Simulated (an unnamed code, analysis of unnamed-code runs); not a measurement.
# The substitutional impurity Cu_La in LaNbO4 (C2/c) at charge −2

One charge state (−2) of a substitutional impurity in LaNbO4 (C2/c), run in a cell of 96 host atoms with 1 La taken out and 1 Cu put in.

Program: the unnamed code. Level of theory: plane-wave PAW DFT, LDA+U (3 eV); relaxation and single points of a defect supercell at fixed charge in a uniform background. Results are calculated unless marked as measured.

### 1. The starting structure

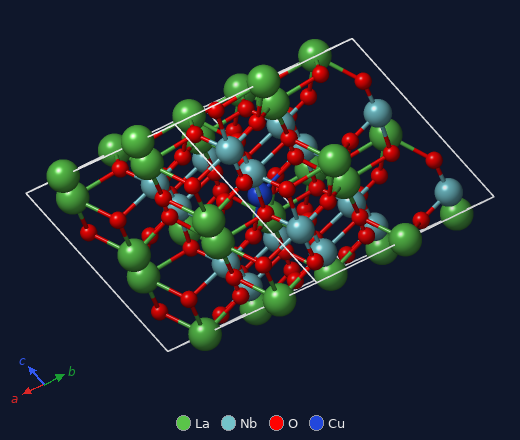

The cell as given, slightly off an axis (lanthanum green, niobium teal, oxygen red, copper blue). Bonds to atoms that aren't drawn are left out. Some periodic images of atoms are drawn too.

The cell holds 96 atoms: 15 La, 16 Nb, 64 O and 1 Cu. Cell: a = 12.368 Å, b = 11.056 Å, c = 13.348 Å, α = 67.8°, β = 51.1°, γ = 87.8°. It derives from LaNbO4 (space group C2/c). Nearest the centre at fractional (0.559, 0.595, 0.309): Cu51 at 0.00 Å, O81 at 2.40 Å, O87 at 2.40 Å, O22 at 2.45 Å, O67 at 2.45 Å, O91 at 2.46 Å, O45 at 2.46 Å, O27 at 2.54 Å. The cell carries charge −2.

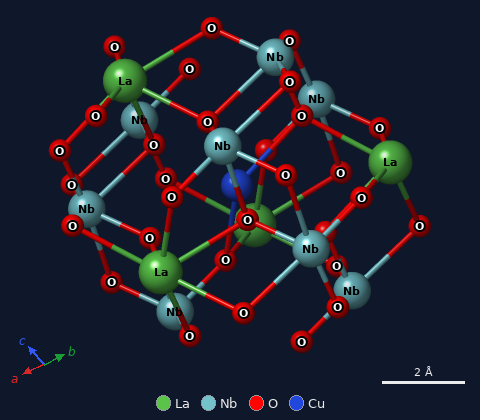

The atoms within 5 Å of the centre.

Known beforehand: the electronic dielectric constant, principal values (4.81, 4.83, 5.39), and the static one, principal values (15.08, 15.91, 33.39), computed on the host (DFPT, PBEsol, on the LDA cell), and a cell off the functional's own equilibrium shifts the ionic part.

The cell's shortest repeat is 11.1 Å.

### 2. Relaxation, LDA+U (3 eV)

Each atom starts 0.05 Å or so off its site in a random direction. Forces are taken at the zone centre alone. The cell holds 2 electrons more than the neutral one, with a uniform background that keeps it neutral on the whole.

File qm2.relax_smeared/input.yaml:

```yaml
crystal:
  lattice:
    - [-3.29968593, 11.26675316, 3.89011592]
    - [7.71592221, 0.0, 7.91883773]
    - [7.15764704, 11.26675316, 0.06930294]
  atoms:
    - { symbol: La, position: [0.0592742, 0.3453629, 0.3092742] }
    - { symbol: La, position: [0.0592742, 0.3453629, 0.8092742] }
[... 2 atom lines left out ...]
    - { symbol: La, position: [0.4407258, 0.4046371, 0.1907258] }
    - { symbol: La, position: [0.4407258, 0.4046371, 0.6907258] }
[... 3 atom lines left out ...]
    - { symbol: Nb, position: [0.32593673, 0.21203163, 0.57593673] }
    - { symbol: Nb, position: [0.82593673, 0.46203163, 0.07593673] }
[... 3 atom lines left out ...]
    - { symbol: Nb, position: [0.67406327, 0.28796837, 0.42406327] }
[... 3 atom lines left out ...]
    - { symbol: O, position: [0.75175898, 0.27511336, 0.2177623] }
[... 2 atom lines left out ...]
    - { symbol: O, position: [0.4677623, 0.365126, 0.50175898] }
[... 3 atom lines left out ...]
    - { symbol: O, position: [0.24824102, 0.22488664, 0.7822377] }
    - { symbol: O, position: [0.74824102, 0.47488664, 0.2822377] }
[... 3 atom lines left out ...]
    - { symbol: O, position: [0.5322377, 0.134874, 0.49824102] }
[... 1 atom line left out ...]
    - { symbol: O, position: [0.39087801, 0.22356808, 0.40356348] }
[... 1 atom line left out ...]
    - { symbol: O, position: [0.89087801, 0.47356808, 0.40356348] }
    - { symbol: O, position: [0.89087801, 0.47356808, 0.90356348] }
[... 1 atom line left out ...]
    - { symbol: O, position: [0.15356348, 0.25421118, 0.64087801] }
    - { symbol: O, position: [0.65356348, 0.00421118, 0.14087801] }
[... 4 atom lines left out ...]
    - { symbol: O, position: [0.60912199, 0.27643192, 0.59643652] }
    - { symbol: O, position: [0.34643652, 0.49578882, 0.35912199] }
[... 5 atom lines left out ...]
    - { symbol: Cu, position: [0.5592742, 0.5953629, 0.3092742] }
[... 1 atom line left out ...]
    - { symbol: La, position: [0.4407258, 0.9046371, 0.1907258] }
[... 1 atom line left out ...]
    - { symbol: La, position: [0.9407258, 0.6546371, 0.1907258] }
[... 2 atom lines left out ...]
    - { symbol: Nb, position: [0.32593673, 0.71203163, 0.57593673] }
    - { symbol: Nb, position: [0.82593673, 0.96203163, 0.07593673] }
[... 1 atom line left out ...]
    - { symbol: Nb, position: [0.17406327, 0.53796837, 0.42406327] }
[... 1 atom line left out ...]
    - { symbol: Nb, position: [0.67406327, 0.78796837, 0.42406327] }
    - { symbol: Nb, position: [0.67406327, 0.78796837, 0.92406327] }
    - { symbol: O, position: [0.25175898, 0.52511336, 0.2177623] }
    - { symbol: O, position: [0.25175898, 0.52511336, 0.7177623] }
    - { symbol: O, position: [0.75175898, 0.77511336, 0.2177623] }
[... 1 atom line left out ...]
    - { symbol: O, position: [0.4677623, 0.865126, 0.00175898] }
    - { symbol: O, position: [0.4677623, 0.865126, 0.50175898] }
    - { symbol: O, position: [0.9677623, 0.615126, 0.00175898] }
[... 1 atom line left out ...]
    - { symbol: O, position: [0.24824102, 0.72488664, 0.2822377] }
[... 1 atom line left out ...]
    - { symbol: O, position: [0.74824102, 0.97488664, 0.2822377] }
[... 2 atom lines left out ...]
    - { symbol: O, position: [0.0322377, 0.884874, 0.99824102] }
    - { symbol: O, position: [0.5322377, 0.634874, 0.49824102] }
    - { symbol: O, position: [0.5322377, 0.634874, 0.99824102] }
    - { symbol: O, position: [0.39087801, 0.72356808, 0.40356348] }
[... 2 atom lines left out ...]
    - { symbol: O, position: [0.89087801, 0.97356808, 0.90356348] }
[... 1 atom line left out ...]
    - { symbol: O, position: [0.15356348, 0.75421118, 0.64087801] }
    - { symbol: O, position: [0.65356348, 0.50421118, 0.14087801] }
    - { symbol: O, position: [0.65356348, 0.50421118, 0.64087801] }
[... 1 atom line left out ...]
    - { symbol: O, position: [0.10912199, 0.52643192, 0.59643652] }
    - { symbol: O, position: [0.60912199, 0.77643192, 0.09643652] }
[... 3 atom lines left out ...]
    - { symbol: O, position: [0.84643652, 0.74578882, 0.35912199] }
    - { symbol: O, position: [0.84643652, 0.74578882, 0.85912199] }
  host:
    repeats: [1, 2, 1]
    atoms:
      - { symbol: La, position: [0.0592742, 0.6907258, 0.3092742] }
      - { symbol: La, position: [0.0592742, 0.6907258, 0.8092742] }
      # ... 46 more atoms of the perfect host
total_charge: -2
basis:
  ecutwfc: 420
  xc_grid: 2
hamiltonian:
  xc: lda
  hubbard: { sites: [{ species: Cu, l: d, u_eff: 3.0 }] }
kpoints:
  mp_grid: { grid: [1, 1, 1] }
scf:
  occupations: { method: fermi_dirac, width: 0.01 }
  max_iter: 80
output:
  forces: true
  charged_corrections:
    epsilon: [[5.2, 0.0, -0.27], [0.0, 4.83, 0.0], [-0.27, 0.0, 5.0]]
    static_epsilon: [[26.35, 0.0, -8.57], [0.0, 15.08, 0.0], [-8.57, 0.0, 22.95]]
    defect_position: [0.559274, 0.595363, 0.309274]
relax:
  f_tol: 0.01
  max_steps: 80
  random_displacement: { amplitude: 0.05, seed: 7 }
checkpoint:
  write: "../qm2.relax_smeared.run"
  compress: false
  write_wavefunctions: true
  write_every: 100000
```

Started as:

```console
dft run input.yaml --threads 4 --pin off --max-ram 15073MiB --backend cpu --events-out ev --progress --plain --runs-dir out
```

Numbers of over 12 decimals in the logs are rounded to 6 here.

Output:

```text
[... repeated set-up lines and file paths are left out, and long positions are rounded to six places ...]
La: projections on atomic orbitals take those of the free atom [Kr 4d10] 4f0 5s2 5p6 5d1 6s2, of charge +0.00 (hamiltonian.pseudopotentials.projection_atoms); the dataset's partial waves leave at most 1.9e-5 of an orbital's norm unspanned inside its sphere
Nb: projections on atomic orbitals take those of the free atom [Ar 3d10] 4s2 4p6 4d4 5s1, of charge +0.00 (hamiltonian.pseudopotentials.projection_atoms); the dataset's partial waves leave at most 4.9e-6 of an orbital's norm unspanned inside its sphere
O: projections on atomic orbitals take those of the free atom [He] 2s2 2p4, of charge +0.00 (hamiltonian.pseudopotentials.projection_atoms); the dataset's partial waves leave at most 1.9e-8 of an orbital's norm unspanned inside its sphere
Cu: projections on atomic orbitals take those of the free atom [Ne] 3s2 3p6 3d10 4s1, of charge +0.00 (hamiltonian.pseudopotentials.projection_atoms); the dataset's partial waves leave at most 2.0e-6 of an orbital's norm unspanned inside its sphere
Engine: dft, aarch64-unknown-linux-gnu
Pseudopotentials: kind: paw
Pseudopotential: La, paw, valence charge 11, recommended cutoff 420 eV (normal), La.paw
Pseudopotential: Nb, paw, valence charge 13, recommended cutoff 420 eV (normal), Nb.paw
Pseudopotential: O, paw, valence charge 6, recommended cutoff 420 eV (normal), O.paw
Pseudopotential: Cu, paw, valence charge 19, recommended cutoff 420 eV (normal), Cu.paw
Functional definition: SPW92
  exchange = slater_x
  correlation = pw_c
Crystal: 96 atoms, lattice volume = 1265.155 Å³
Basis set: ecut = 420 eV, 24725 PW (Γ), exchange–correlation on 180×150×180 points (8 copies of the dense FFT grid, shifted against one another)
Bands: 485, of which v1, the nominal top of the filled ones, is band 389 counted from 1 (388 counted from 0)
Symmetry: 1 space group operations
k-points: 1
Non-local potential: La, projectors of the file, l = 0: 3, l = 1: 2, l = 2: 2, l = 3: 3
Non-local potential: Nb, projectors of the file, l = 0: 3, l = 1: 2, l = 2: 2, l = 3: 1
Non-local potential: O, projectors of the file, l = 0: 2, l = 1: 2, l = 2: 1
Non-local potential: Cu, projectors of the file, l = 0: 3, l = 1: 2, l = 2: 3, l = 3: 1
PAW form: soft (Blöchl's): semilocal exchange-correlation on the pseudo side does not see the compensation charge
PAW frozen core: La, regenerated for the run's functional, and the local potential with it (the file was generated under x = pbe(κ = 0.804, μ = 0.219515), c = pbe(β = 0.066725))
PAW frozen core: Nb, regenerated for the run's functional, and the local potential with it (the file was generated under x = pbe(κ = 0.804, μ = 0.219515), c = pbe(β = 0.066725))
PAW frozen core: O, regenerated for the run's functional, and the local potential with it (the file was generated under x = pbe(κ = 0.804, μ = 0.219515), c = pbe(β = 0.066725))
PAW frozen core: Cu, regenerated for the run's functional, and the local potential with it (the file was generated under x = pbe(κ = 0.804, μ = 0.219515), c = pbe(β = 0.066725))
PAW one-centre angular grid: La, 590 points (default); XC on 64 Gauss nodes
PAW one-centre angular grid: Nb, 590 points (default); XC on 64 Gauss nodes
PAW one-centre angular grid: O, 110 points (default); XC on 64 Gauss nodes
PAW one-centre angular grid: Cu, 590 points (default); XC on 64 Gauss nodes
Initial density: superposition of atomic densities (chi_scale 0.1, normalization cell, long waves of neutral atoms scaled as one to the charged cell's electrons under a Hubbard term (reshape's long-wave potential 0.19 eV rms, cloud 2.73 Å wide))
Initial wavefunctions: pseudopotential atomic-orbital guess
Functional: x = slater, c = lda
SCF iter   1: F=—  HF=-204466.562940 eV  |F-HF|=—  |Δ(HF+E_count)|=         —  Δρ=7.46e-2  dr2=1.55e2  ethr=3.10e-3  ⟨swp⟩=5.0  Hψ=1608  notcnv=0
preconditioner: auto → Resta (q_TF=auto, 2.516 Å⁻¹)  ε∞=8.1  [insulator: Δε(μ)=1.517 eV  Ē_g=9.677 eV  σ=0.010 eV  W_gap=1.00  n_scr=344 (ndim 8)  ℏωp=25.8 eV  f_vac=0.000  D(μ)=0.00/eV (n_scr^D=0)  ε∞_Penn≈8.1]
SCF iter   2: F=—  HF=-204434.597861 eV  |F-HF|=—  |Δ(HF+E_count)|=    3.20e1  Δρ=3.67e-2  dr2=2.26e1  ethr=3.10e-3  ⟨swp⟩=5.0  Hψ=999  notcnv=0  defer=83
SCF iter   3: F=—  HF=-204430.040192 eV  |F-HF|=—  |Δ(HF+E_count)|=    4.56e0  Δρ=1.86e-2  dr2=3.95e0  ethr=2.91e-3  ⟨swp⟩=4.0  Hψ=962  notcnv=0  defer=91
SCF iter   4: F=—  HF=-204429.514145 eV  |F-HF|=—  |Δ(HF+E_count)|=   5.26e-1  Δρ=2.43e-2  dr2=5.90e0  ethr=5.08e-4  ⟨swp⟩=4.0  Hψ=972  notcnv=0  defer=91
SCF iter   5: F=—  HF=-204428.777511 eV  |F-HF|=—  |Δ(HF+E_count)|=   7.37e-1  Δρ=4.02e-3  dr2=3.12e-1  ethr=5.08e-4  ⟨swp⟩=12.0  Hψ=1014  notcnv=0  defer=84
SCF iter   6: F=—  HF=-204428.736901 eV  |F-HF|=—  |Δ(HF+E_count)|=   4.06e-2  Δρ=2.69e-3  dr2=1.21e-1  ethr=4.00e-5  ⟨swp⟩=3.0  Hψ=951  notcnv=0  defer=91
SCF iter   7: F=—  HF=-204428.732917 eV  |F-HF|=—  |Δ(HF+E_count)|=   3.98e-3  Δρ=2.13e-3  dr2=6.33e-2  ethr=1.56e-5  ⟨swp⟩=3.0  Hψ=646  notcnv=0  defer=91
SCF iter   8: F=—  HF=-204428.723312 eV  |F-HF|=—  |Δ(HF+E_count)|=   9.61e-3  Δρ=4.46e-4  dr2=3.81e-3  ethr=8.14e-6  ⟨swp⟩=3.0  Hψ=645  notcnv=0  defer=91
SCF iter   9: F=—  HF=-204428.723219 eV  |F-HF|=—  |Δ(HF+E_count)|=   9.27e-5  Δρ=2.57e-4  dr2=1.02e-3  ethr=4.90e-7  ⟨swp⟩=3.0  Hψ=951  notcnv=0  defer=91
SCF iter  10: F=—  HF=-204428.725168 eV  |F-HF|=—  |Δ(HF+E_count)|=   1.95e-3  Δρ=1.60e-4  dr2=2.61e-4  ethr=1.32e-7  ⟨swp⟩=3.0  Hψ=644  notcnv=0  defer=91
SCF iter  11: F=—  HF=-204428.725153 eV  |F-HF|=—  |Δ(HF+E_count)|=   1.52e-5  Δρ=9.10e-5  dr2=9.31e-5  ethr=3.36e-8  ⟨swp⟩=2.0  Hψ=642  notcnv=0  defer=91
SCF iter  12: F=—  HF=-204428.725139 eV  |F-HF|=—  |Δ(HF+E_count)|=   1.45e-5  Δρ=3.48e-5  dr2=1.80e-5  ethr=1.20e-8  ⟨swp⟩=2.0  Hψ=642  notcnv=0  defer=91
SCF iter  13: F=—  HF=-204428.725137 eV  |F-HF|=—  |Δ(HF+E_count)|=   1.80e-6  Δρ=2.46e-5  dr2=4.53e-6  ethr=2.31e-9  ⟨swp⟩=3.0  Hψ=1172  notcnv=0  defer=91
SCF iter  14: F=-204428.725136 eV  HF=-204428.725136 eV  |F-HF|=1.09e-7  |Δ(HF+E_count)|=   6.85e-7  Δρ=4.71e-6  dr2=4.56e-7  ethr=3.21e-10  ⟨swp⟩=5.0  Hψ=1661  notcnv=0
SCF 1 converged in 14 iterations: F = -204428.725136 eV  dr2 = 4.56e-7
  greatest PAW one-centre occupation: 1.001 electrons in one spin orbital (limit 2), on the Cu atom at site 50 (counted from 0), in its partial waves of l = 1
relax step   1: F+E_penalty+E_count = -204428.72513592 eV  Δ(F+E_penalty+E_count) = +0.000e0 eV  max|allowed force component| = 2.961e0 eV/Å  Δτ_max = 0.0000 Å  (14 SCF iters, dr2 threshold 2.50e-6 eV, accepted)
[... the SCF cycles and remarks between the steps are left out from here to the last step ...]
relax step   2: F+E_penalty+E_count = -204430.71505276 eV  Δ(F+E_penalty+E_count) = -1.990e0 eV  max|allowed force component| = 1.137e0 eV/Å  Δτ_max = 0.1948 Å  (8 SCF iters, dr2 threshold 1.00e-4 eV, accepted)
relax step   3: F+E_penalty+E_count = -204431.32962862 eV  Δ(F+E_penalty+E_count) = -6.146e-1 eV  max|allowed force component| = 5.138e-1 eV/Å  Δτ_max = 0.1477 Å  (7 SCF iters, dr2 threshold 8.09e-5 eV, accepted)
relax step   4: F+E_penalty+E_count = -204431.55640255 eV  Δ(F+E_penalty+E_count) = -2.268e-1 eV  max|allowed force component| = 2.809e-1 eV/Å  Δτ_max = 0.1945 Å  (7 SCF iters, dr2 threshold 3.89e-5 eV, accepted)
relax step   5: F+E_penalty+E_count = -204431.62852944 eV  Δ(F+E_penalty+E_count) = -7.213e-2 eV  max|allowed force component| = 2.339e-1 eV/Å  Δτ_max = 0.1719 Å  (7 SCF iters, dr2 threshold 1.61e-5 eV, accepted)
relax step   6: F+E_penalty+E_count = -204431.70120328 eV  Δ(F+E_penalty+E_count) = -7.267e-2 eV  max|allowed force component| = 2.590e-1 eV/Å  Δτ_max = 0.2000 Å  (7 SCF iters, dr2 threshold 1.64e-5 eV, accepted)
relax step   7: F+E_penalty+E_count = -204431.73244146 eV  Δ(F+E_penalty+E_count) = -3.124e-2 eV  max|allowed force component| = 2.528e-1 eV/Å  Δτ_max = 0.1952 Å  (6 SCF iters, dr2 threshold 4.65e-5 eV, accepted)
relax step   8: F+E_penalty+E_count = -204431.73858709 eV  Δ(F+E_penalty+E_count) = -6.146e-3 eV  max|allowed force component| = 2.464e-1 eV/Å  Δτ_max = 0.0604 Å  (6 SCF iters, dr2 threshold 6.09e-5 eV, accepted)
relax step   9: F+E_penalty+E_count = -204431.74880938 eV  Δ(F+E_penalty+E_count) = -1.022e-2 eV  max|allowed force component| = 7.055e-2 eV/Å  Δτ_max = 0.0197 Å  (5 SCF iters, dr2 threshold 5.77e-5 eV, accepted)
relax step  10: F+E_penalty+E_count = -204431.75066840 eV  Δ(F+E_penalty+E_count) = -1.859e-3 eV  max|allowed force component| = 1.562e-2 eV/Å  Δτ_max = 0.0063 Å  (7 SCF iters, dr2 threshold 4.08e-7 eV, accepted)
SCF iter   1: F=—  HF=-204431.748766 eV  |F-HF|=—  |Δ(HF+E_count)|=         —  Δρ=1.11e-4  dr2=9.63e-5  ethr=1.48e-7  ⟨swp⟩=4.0  Hψ=1120  notcnv=0  defer=92
SCF iter   2: F=—  HF=-204431.750765 eV  |F-HF|=—  |Δ(HF+E_count)|=   2.00e-3  Δρ=5.71e-5  dr2=2.38e-5  ethr=1.24e-8  ⟨swp⟩=2.0  Hψ=702  notcnv=0  defer=92
SCF iter   3: F=—  HF=-204431.750761 eV  |F-HF|=—  |Δ(HF+E_count)|=   4.04e-6  Δρ=3.37e-5  dr2=1.14e-5  ethr=3.06e-9  ⟨swp⟩=2.0  Hψ=782  notcnv=0  defer=92
SCF iter   4: F=—  HF=-204431.750759 eV  |F-HF|=—  |Δ(HF+E_count)|=   2.00e-6  Δρ=1.72e-5  dr2=2.57e-6  ethr=1.47e-9  ⟨swp⟩=3.0  Hψ=786  notcnv=0  defer=92
SCF iter   5: F=—  HF=-204431.750759 eV  |F-HF|=—  |Δ(HF+E_count)|=   5.35e-7  Δρ=3.95e-6  dr2=2.10e-7  ethr=3.31e-10  ⟨swp⟩=3.0  Hψ=786  notcnv=0  defer=92
SCF iter   6: F=-204431.750759 eV  HF=-204431.750759 eV  |F-HF|=9.78e-9  |Δ(HF+E_count)|=   4.00e-8  Δρ=1.51e-6  dr2=2.81e-8  ethr=1.29e-11  ⟨swp⟩=4.0  Hψ=1656  notcnv=0
SCF 11 converged in 6 iterations: F = -204431.750759 eV  dr2 = 2.81e-8
relax step  11: F+E_penalty+E_count = -204431.75075856 eV  Δ(F+E_penalty+E_count) = -9.016e-5 eV  max|allowed force component| = 6.699e-3 eV/Å  Δτ_max = 0.0024 Å  (6 SCF iters, accepted)
NSCF: frozen V_eff on 1 k-points
the band table was solved once a step of the walk had ended and its energy, with any forces and stress, was formed, with the checks that follow a solve (1549 applications of the Hamiltonian). They found nothing against the state; [...]
SCF converged after 6 iterations
Free energy (F): -204431.750759 eV
Harris-Foulkes:  -204431.750759 eV  (|F-HF|=9.78e-9)
Internal energy: -204431.750759 eV  (E = F + TS)
E sigma→0 (E₀):  -204431.750759 eV
Fermi energy:    11.820745 eV
--- Per-component energies (eV) ---
  E_band       = -3039.257680
  E_kinetic    = 20748.822532
  E_local      = -48645.766624  (includes V_loc(G=0)·N_el)
  E_nonlocal   = 7039.475209
  E_hartree    = 17602.918633
  E_xc         = -9642.848717
  E_vxc        = -11756.382232  (∫ρ·V_xc dr)
  E_hubbard    = 0.269285  (on-site DFT+U / exact-exchange correction)
  E_vhub       = -14.185160  (the Hubbard potential's part of the band-sum identity)
  E_paw        = -137123.161410  (= ΣΔE_a)
  E_vpaw       = -5617.215944  (= ΣTr[D̂ρ^β])
  E_aug_tail   = 0.160945  (compensation charges beyond the density's cutoff)
  E_ewald      = -54429.925101
  E_core_change = 18.304490  (= ΣΔE_core)
  E_smearing   = -0.000000  (= −TS)
  E_closure    = -0.000000  (closes the sum)
  E_deformation_potential = -38.780302  (in the stress; not in F)
  Σ components = -204431.750759   (vs F -204431.750759, Δ=0.00e0)
--- Forces (eV/Å), atoms counted from 1 ---
  atom   1  La     0.00347144     0.00023251     0.00099327
  atom   2  La     0.00177177     0.00140724     0.00198311
  [... 8 atoms left out ...]
  atom  11  Nb    -0.00147484     0.00520271     0.00073020
  [... 10 atoms left out ...]
  atom  22  O     -0.00062754    -0.00081476    -0.00150976
  [... 4 atoms left out ...]
  atom  27  O      0.00029999    -0.00229908     0.00235564
  [... 17 atoms left out ...]
  atom  45  O      0.00023505     0.00175714    -0.00256603
  [... 5 atoms left out ...]
  atom  51  Cu    -0.00016485    -0.00097061     0.00145704
  [... 15 atoms left out ...]
  atom  67  O     -0.00062256    -0.00177959     0.00072325
  [... 11 atoms left out ...]
  atom  79  O      0.00128857    -0.00104572     0.00041128
  [... 1 atom left out ...]
  atom  81  O      0.00134290    -0.00029238     0.00079408
  [... 5 atoms left out ...]
  atom  87  O      0.00162968    -0.00268143    -0.00198283
  [... 3 atoms left out ...]
  atom  91  O      0.00162935     0.00221425    -0.00116981
  [... 5 atoms left out ...]
  max |Σ_I F_I| component: 6.00e-5 eV/Å
--- Charged-cell corrections in eV (Makov–Payne, q = -2.000 e, ε = [[26.350, 0.000, -8.570], [0.000, 15.080, 0.000], [-8.570, 0.000, 22.950]]) ---
  F (periodic)     = -204431.750759  (uncorrected; the corrections below are reported, never added to it)
  E_corr1          = +0.366093  (monopole, q²α_M/2ε̄L, of the cell on which ε is isotropic)
  F Makov-Payne    = -204431.384666  (F + E_corr1; no measured alignment; for a localised charge, not one spread in a band: unchecked)
  no potential alignment in this run, which stands beside a crystal: run the host's input off dft write-host-input, and read the two finished runs by dft place-levels (neither reads a slab, a wire or a sheet, whose cell leaves a vacuum)
--- Band table (eV) ---
  k-point 0: bands = ["-97.8353", "-55.7792", "-55.6839", "-55.6740", [... 477 left out ...] "14.7408", "14.7434", "14.7501", "14.7509"]
Occupation matrices written to <dir>
--- Relaxed structure (11 steps of the walk, 11 accepted, 0 SCFs on fresh bases) ---
  F+E_penalty+E_count = -204431.75075856 eV   max|allowed force component| = 6.699e-3 eV/Å
  atoms:
    - { symbol: La, position: [0.057874, 0.345299, 0.309374] }
    - { symbol: La, position: [0.056598, 0.346251, 0.813686] }
    [... 8 atoms left out ...]
    - { symbol: Nb, position: [0.815893, 0.466161, 0.085527] }
    [... 10 atoms left out ...]
    - { symbol: O, position: [0.472876, 0.356488, 0.502972] }
    [... 4 atoms left out ...]
    - { symbol: O, position: [0.760743, 0.465491, 0.278666] }
    [... 17 atoms left out ...]
    - { symbol: O, position: [0.337425, 0.488181, 0.366779] }
    [... 5 atoms left out ...]
    - { symbol: Cu, position: [0.524252, 0.612824, 0.274844] }
    [... 15 atoms left out ...]
    - { symbol: O, position: [0.752071, 0.780745, 0.223468] }
    [... 11 atoms left out ...]
    - { symbol: O, position: [0.527898, 0.639853, 0.511378] }
    [... 1 atom left out ...]
    - { symbol: O, position: [0.399193, 0.714896, 0.397900] }
    [... 5 atoms left out ...]
    - { symbol: O, position: [0.647441, 0.511669, 0.149897] }
    [... 3 atoms left out ...]
    - { symbol: O, position: [0.615681, 0.784760, 0.088000] }
    [... 5 atoms left out ...]
```

Wall time 3.8 min (4 threads of Arm Neoverse V1, shared host); peak memory 2.2 GiB.

(Continued in part 2 of 2.)

[Logs are printed without paths, hosts, clocks, repeated set-up lines and the standing remarks that a program may print on its own settings, such as how far it seeks lower states.]

[Hosts, paths, dates, database ids (printed as entryN), source tags and the programs' standing remarks are cut or masked in the printed files.]

[A defect's name tells the site on which it was built; relaxed atoms can leave that site.]

[For some hosts the program warned that the k-mesh of the response run may be too coarse for force constants and the static dielectric constant; such warnings are not shown here.]
